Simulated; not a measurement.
## Single-point calculation, with input and output: YBiO$_{2}$F$_{2}$

- system: YBiO$_{2}$F$_{2}$ (6 atoms in the cell)
- method: DFT PBEsol, scalar-relativistic, plane waves, PAW, no spin polarisation

The structure derives from a Materials Project entry. It belongs to a series of runs on one base structure; here: formal polarisation by the Berry phase.

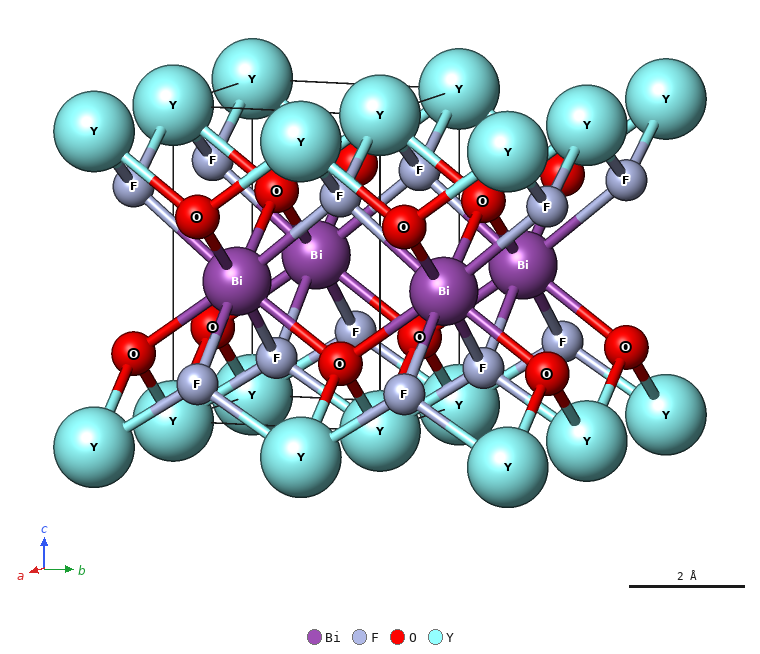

The structure as given in the input (ball-and-stick view of the cell of the calculation, repeated 2 × 2 × 1, seen slightly off an axis).

Input file
```yaml
crystal:
  lattice:
    - [3.8683998169, 0.0, 0.0]
    - [0.0, 3.8683998169, 0.0]
    - [0.0, 0.0, 5.5614907502]
  atoms:
    - { symbol: Bi, position: [0.5, 0.5, 0.5] }
    - { symbol: F, position: [0.0, 0.5, 0.2155393024] }
    - { symbol: F, position: [0.5, 0.0, 0.7844606976] }
    - { symbol: O, position: [0.0, 0.5, 0.7451596564] }
    - { symbol: O, position: [0.5, 0.0, 0.2548403436] }
    - { symbol: "Y", position: [0.0, 0.0, 0.0] }
basis:
  ecutwfc: 420
  ecutrho_ratio: 4
kpoints:
  mp_grid: { grid: [8, 8, 6] }
hamiltonian:
  xc: pbesol
scf:
  occupations: { method: fixed }
  convergence: { dr2_threshold: 1.0e-11 }
output:
  forces: true
  stress: true
  eigenvalues: true
  polarization: {}
```

Launched with:
```bash
dft run input.yaml --threads 8 --pin off --max-ram 15360MiB --backend cpu --events-out ev --progress --plain --runs-dir out
```

What the program printed
```
Engine: dft, aarch64-unknown-linux-gnu
Pseudopotentials: kind: paw
Pseudopotential: Bi, paw, valence charge 15, recommended cutoff 420 eV (normal), Bi.paw
Pseudopotential: F, paw, valence charge 7, recommended cutoff 420 eV (normal), F.paw
Pseudopotential: O, paw, valence charge 6, recommended cutoff 420 eV (normal), O.paw
Pseudopotential: Y, paw, valence charge 11, recommended cutoff 420 eV (normal), Y.paw
Functional definition: PBEsol
  exchange = pbesol_x
  correlation = pbesol_c
Crystal: 6 atoms, lattice volume = 83.225 Å³
Basis set: ecut = 420 eV, 1659 PW (Γ), exchange–correlation on 54×54×80 points (8 copies of the dense FFT grid, shifted against one another)
Bands: 32, of which v1, the nominal top of the filled ones, is band 26 counted from 1 (25 counted from 0)
Symmetry: 8 space group operations
Space group: P-4m2 (ITA 115), of the structure as read, at distance tolerance 4.4e-5 Å
k-points: 60 of 384 (time reversal used)
Non-local potential: Bi, projectors of the file, l = 0: 2, l = 1: 2, l = 2: 2, l = 3: 2
Non-local potential: F, projectors of the file, l = 0: 2, l = 1: 2, l = 2: 1
Non-local potential: O, projectors of the file, l = 0: 2, l = 1: 2, l = 2: 1
Non-local potential: Y, projectors of the file, l = 0: 3, l = 1: 2, l = 2: 2, l = 3: 1
PAW form: soft (Blöchl's): semilocal exchange-correlation on the pseudo side does not see the compensation charge
PAW frozen core: Bi, regenerated for the run's functional, and the local potential with it (the file was generated under x = pbe(κ = 0.804, μ = 0.2195149727645171), c = pbe(β = 0.06672455060314922))
PAW frozen core: F, regenerated for the run's functional, and the local potential with it (the file was generated under x = pbe(κ = 0.804, μ = 0.2195149727645171), c = pbe(β = 0.06672455060314922))
PAW frozen core: O, regenerated for the run's functional, and the local potential with it (the file was generated under x = pbe(κ = 0.804, μ = 0.2195149727645171), c = pbe(β = 0.06672455060314922))
PAW frozen core: Y, regenerated for the run's functional, and the local potential with it (the file was generated under x = pbe(κ = 0.804, μ = 0.2195149727645171), c = pbe(β = 0.06672455060314922))
PAW one-centre angular grid: Bi, 590 points (default); XC on 64 Gauss nodes
PAW one-centre angular grid: F, 110 points (default); XC on 64 Gauss nodes
PAW one-centre angular grid: O, 110 points (default); XC on 64 Gauss nodes
PAW one-centre angular grid: Y, 590 points (default); XC on 64 Gauss nodes
Initial density: superposition of atomic densities (neutral atoms: chi_scale 0, normalization atom), corrected by the library's trained network
Initial wavefunctions: pseudopotential atomic-orbital guess
Functional: x = pbesol(κ = 0.804, μ = 0.12345679012345678), c = pbesol(β = 0.046)
SCF iter   1: F=—  HF=-18765.869688 eV  |F-HF|=—  |Δ(HF+E_count)|=         —  Δρ=1.59e-2  dr2=1.68e-1  ethr=1.77e-3  ⟨swp⟩=4.9  Hψ=6918  notcnv=0  defer=179
preconditioner: auto → Resta (q_TF=auto, 2.523 Å⁻¹)  ε∞=3.7  [insulator: Δε(μ)=2.022 eV  Ē_g=17.472 eV  n_scr=20 (ndim 8)  ℏωp=28.8 eV  f_vac=0.064  ε∞_Penn≈3.7]
SCF iter   2: F=—  HF=-18765.830216 eV  |F-HF|=—  |Δ(HF+E_count)|=   3.95e-2  Δρ=4.40e-3  dr2=9.49e-3  ethr=3.23e-4  ⟨swp⟩=2.0  Hψ=3310  notcnv=0  defer=230
SCF iter   3: F=—  HF=-18765.828312 eV  |F-HF|=—  |Δ(HF+E_count)|=   1.90e-3  Δρ=1.28e-3  dr2=7.46e-4  ethr=1.83e-5  ⟨swp⟩=2.0  Hψ=2866  notcnv=0  defer=236
SCF iter   4: F=—  HF=-18765.828385 eV  |F-HF|=—  |Δ(HF+E_count)|=   7.27e-5  Δρ=5.68e-4  dr2=1.99e-4  ethr=1.43e-6  ⟨swp⟩=2.1  Hψ=2382  notcnv=0  defer=165
SCF iter   5: F=—  HF=-18765.828423 eV  |F-HF|=—  |Δ(HF+E_count)|=   3.77e-5  Δρ=9.71e-5  dr2=8.98e-6  ethr=3.84e-7  ⟨swp⟩=2.0  Hψ=2594  notcnv=0  defer=96
SCF iter   6: F=—  HF=-18765.828474 eV  |F-HF|=—  |Δ(HF+E_count)|=   5.10e-5  Δρ=2.17e-5  dr2=5.82e-7  ethr=1.73e-8  ⟨swp⟩=2.0  Hψ=2692  notcnv=0  defer=73
SCF iter   7: F=—  HF=-18765.828476 eV  |F-HF|=—  |Δ(HF+E_count)|=   2.54e-6  Δρ=4.98e-6  dr2=2.49e-8  ethr=1.12e-9  ⟨swp⟩=2.0  Hψ=2909  notcnv=0  defer=73
SCF iter   8: F=—  HF=-18765.828476 eV  |F-HF|=—  |Δ(HF+E_count)|=   4.45e-8  Δρ=8.41e-7  dr2=4.51e-10  ethr=4.79e-11  ⟨swp⟩=2.2  Hψ=3301  notcnv=0  defer=73
SCF iter   9: F=—  HF=-18765.828476 eV  |F-HF|=—  |Δ(HF+E_count)|=  6.40e-10  Δρ=1.40e-7  dr2=1.26e-11  ethr=1.00e-12  ⟨swp⟩=2.0  Hψ=3215  notcnv=0  defer=73
SCF iter  10: F=-18765.828476 eV  HF=-18765.828476 eV  |F-HF|=1.09e-11  |Δ(HF+E_count)|=  1.82e-11  Δρ=3.05e-8  dr2=7.81e-13  ethr=1.00e-12  ⟨swp⟩=12.2  Hψ=11274  notcnv=0
SCF 1 converged in 10 iterations: F = -18765.828476 eV  dr2 = 7.81e-13
  greatest PAW one-centre occupation: 0.993 electrons in one spin orbital (limit 2), on the Y atom at site 5 (counted from 0), in its partial waves of l = 0
```

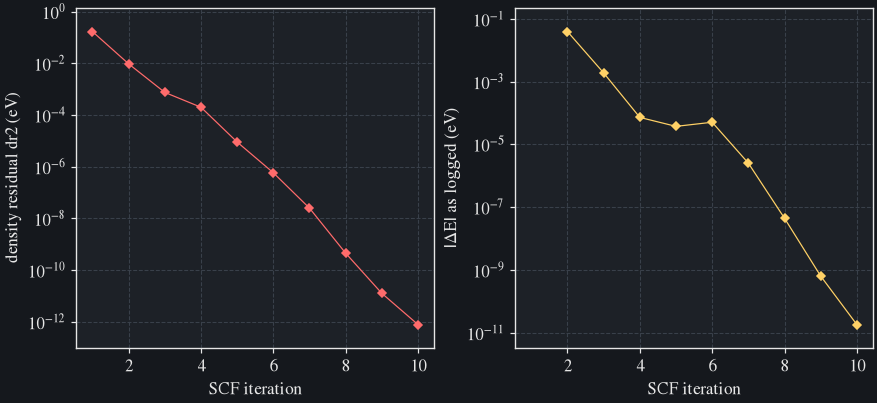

Convergence of the self-consistent field: density residual dr2 and size of the energy change against the SCF iteration. The residual falls at every step.

```
NSCF: frozen V_eff on 63 k-points
SCF converged after 10 iterations
Free energy (F): -18765.828476 eV
Harris-Foulkes:  -18765.828476 eV  (|F-HF|=1.09e-11)
Internal energy: -18765.828476 eV  (E = F + TS)
E sigma→0 (E₀):  -18765.828476 eV
Fermi energy:    9.667736 eV
--- Per-component energies (eV) ---
  E_band       = -200.594426
  E_kinetic    = 1369.192923
  E_local      = -3573.998344  (includes V_loc(G=0)·N_el)
  E_nonlocal   = 861.548509
  E_hartree    = 1211.719081
  E_xc         = -628.994540
  E_vxc        = -737.121111  (∫ρ·V_xc dr)
  E_paw        = -13973.493429  (= ΣΔE_a)
  E_vpaw       = -543.662872  (= ΣTr[D̂ρ^β])
  E_aug_tail   = 0.008325  (compensation charges beyond the density's cutoff)
  E_ewald      = -4032.204987
  E_core_change = 0.393986  (= ΣΔE_core)
  E_smearing   = -0.000000  (= −TS)
  E_closure    = -0.000000  (closes the sum)
  Σ components = -18765.828476   (vs F -18765.828476, Δ=0.00e0)
--- Forces (eV/Å), atoms counted from 1 ---
  atom   1  Bi    -0.00000000     0.00000000     0.00000000
  atom   2  F      0.00000000     0.00000000     0.00014343
  atom   3  F      0.00000000    -0.00000000    -0.00014343
  atom   4  O      0.00000000    -0.00000000     0.00014152
  atom   5  O      0.00000000     0.00000000    -0.00014152
  atom   6  Y      0.00000000    -0.00000000    -0.00000000
  max |Σ_I F_I| component: 1.67e-16 eV/Å
--- Stress (GPa, compression-positive) ---
       -0.010137       0.000000       0.000000
        0.000000      -0.010137       0.000000
        0.000000       0.000000      -0.008092
  P = ⅓ Tr σ = -0.0095 GPa (-0.095 kbar)
--- Band table (eV; the first three rows and the last of 60) ---
  k-point 0: bands = ["-31.5091", "-14.4499", "-14.0436", "-12.6456", "-12.5607", "-12.5555", "-12.5555", "-12.5332", "-11.5423", "-11.5423", "-11.1294", "-7.2938", "-6.5070", "0.0878", "3.8913", "3.8913", "3.9466", "3.9937", "3.9937", "5.1143", "7.4015", "7.4015", "7.5988", "7.8554", "7.8554", "8.2581", "12.8724", "13.8753", "14.7762", "14.8950", "14.8950", "16.1824"]
  k-point 1: bands = ["-31.5090", "-14.4538", "-14.0466", "-12.6272", "-12.5607", "-12.5563", "-12.5563", "-12.5332", "-11.5411", "-11.5411", "-11.1411", "-7.2687", "-6.5523", "0.1957", "3.7141", "3.7141", "3.9583", "4.1837", "4.1837", "4.9150", "7.3769", "7.3769", "7.6517", "7.8742", "7.8742", "8.3028", "12.5870", "13.9873", "14.7761", "14.8658", "14.8658", "16.4654"]
  k-point 2: bands = ["-31.5090", "-14.4619", "-14.0521", "-12.5900", "-12.5607", "-12.5579", "-12.5579", "-12.5332", "-11.5389", "-11.5389", "-11.1652", "-7.2081", "-6.6526", "0.4321", "3.5593", "3.5593", "3.8988", "4.3644", "4.3644", "4.6351", "7.3268", "7.3268", "7.5723", "7.9117", "7.9117", "8.5432", "12.0806", "14.2544", "14.7759", "14.8083", "14.8083", "16.7359"]
  k-point 59: bands = ["-31.4759", "-14.5715", "-14.5715", "-12.5727", "-12.5351", "-12.5133", "-12.5133", "-12.5093", "-11.6033", "-11.1566", "-11.1566", "-6.4955", "-6.4955", "-0.9048", "2.6507", "3.7127", "4.1907", "4.1907", "4.2088", "5.6842", "6.8367", "6.8367", "7.5195", "7.5709", "7.9026", "9.6677", "13.6589", "13.6589", "13.7642", "15.0922", "16.4667", "16.4850"]
--- Formal polarisation (Berry phase): one branch of a lattice of values; only differences between neighbouring runs are physical ---
  axis  mesh            electronic          ionic      p = total  spread (rad)  least overlap  resolved gap  δp at fixed H ≤   (phases in cycles; p mod 1; gap in eV; gap and δp judge the states as solved, not the mesh's step, its correction or the SCF's stop)
  b1    8×8×6          -0.00000000    14.00000000    14.00000000      0.000000         0.9619        3.1370           5.8e-6
  b2    8×8×6           0.00000000    14.00000000    14.00000000      0.000000         0.9619        3.1370           5.8e-6
  b3    8×8×6          -0.00000000    20.50000000    20.50000000      0.206246         0.9610        3.1370           3.5e-6
  quantum along a1:   0.04648121 e/Å² =    74.471109 µC/cm²
  quantum along a2:   0.04648121 e/Å² =    74.471109 µC/cm²
  quantum along a3:   0.06682474 e/Å² =   107.065040 µC/cm²
  P = (  0.65073694,   0.65073694,   1.36990721) e/Å² = ( 1042.595524,  1042.595524,  2194.833330) µC/cm²  (mod the quanta)
```

Results in brief

```csv
quantity,value
outcome,converged
space group (tolerance 0.01 Å),P-4m2 (115)
electrons treated,52
free energy,−18765.8285 eV
Fermi energy,9.668 eV
gap on the k-point mesh,2.17 eV
pressure,−0.01 GPa
largest force (length of the vector),under 0.001 eV/Å
hardware,"8 threads of Arm Neoverse V1, 24 GiB of memory available, shared host"
wall time,7.2 s (CPU time 47 s)
peak memory,0.69 GiB
```

Spin–orbit coupling is left out, which matters for Bi.
